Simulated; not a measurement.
# TiO₂: band edges and thermopower

Anatase (TiO₂) in the tetragonal space group I4₁/amd; a = 3.784 Å and c = 9.515 Å. The bands were computed in the unnamed code with PBEsol on 16 × 16 × 16 k-points. The Boltzmann equation is solved for rigid bands with a constant relaxation time τ. The cell is the measured one.

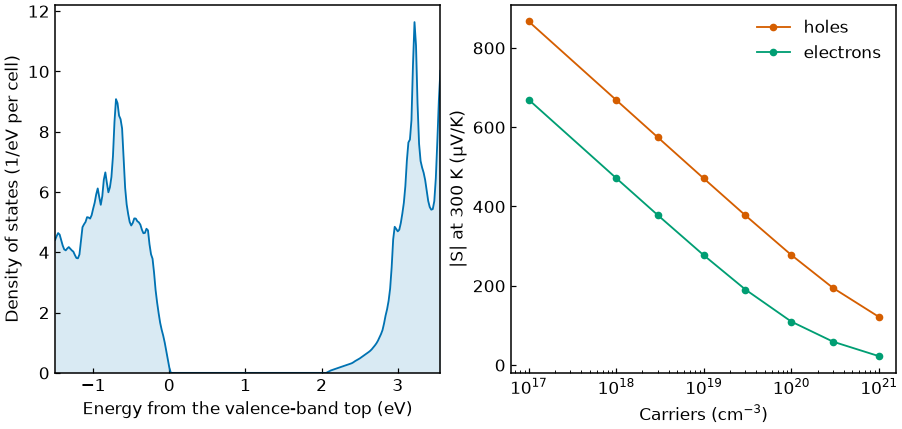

The computed gap is 2.07 eV; gaps from PBEsol are as a rule too small. Within 0.3 eV of the edges of the gap the cell has 0.72 states below and 0.050 above, both spins counted. Where an edge holds more states, the same number of carriers leaves the Fermi level further out of the band, so |S| is larger for holes: 278 against 110 µV/K for electrons at 10²⁰ cm⁻³.

Wall times in the study that this comes from, which may hold more runs than are used here (unnamed code, PBEsol, TiO2, 6 atoms, cutoff 420 eV), all on 4 threads of Arm Neoverse V2, shared host:

| run | k-mesh | dense mesh | runs | wall time |
| --- | --- | --- | --- | --- |
| SCF | 6×6×6 | – | 1 | 1.4 s |
| relaxation of atoms | 10×10×10 | – | 1 | 8.1 s |
| SCF, dense-mesh levels and bands, from a saved state | 10×10×10 | 16×16×16 | 1 | 10 s |
| SCF and states at listed k-points, from a saved state | 10×10×10 | – | 2 | 2.6 to 5.6 s each |
